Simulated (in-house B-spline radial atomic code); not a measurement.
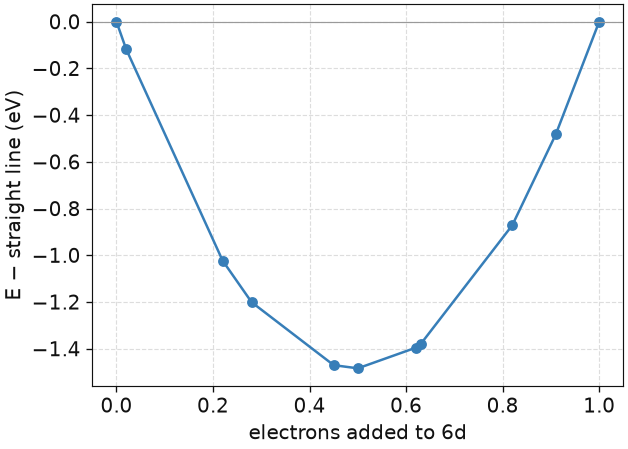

The calculation used an in-house B-spline radial code at this level: scalar-relativistic (spin-free one-electron X2C) PW91, spin-polarised, spherical fractional occupations, Fermi nucleus, basis-set limit. The occupation of the 6d shell is varied from Bh⁵⁺ ([Rn] 5f14 6d2 (high spin)) to Bh⁴⁺ ([Rn] 5f14 6d3 (high spin)), with spherical fractional occupations. The plot shows the total energy less the straight line between the end points.

Q: What does the shape say about the method?

A: The curve is convex (below the straight line), with the largest deviation among the points computed, −1.48 eV, at 0.5. The end points differ by 49.1 eV, the energy to take the electron out. Convexity is the mark of the delocalisation error, which puts fractional charges too low; for p, d and f shells the spherical spreading of the fraction adds to it.

Timing: 11 timed runs behind this took 0.23 to 0.38 s of wall time each (median 0.24 s), on one thread (processor not recorded).
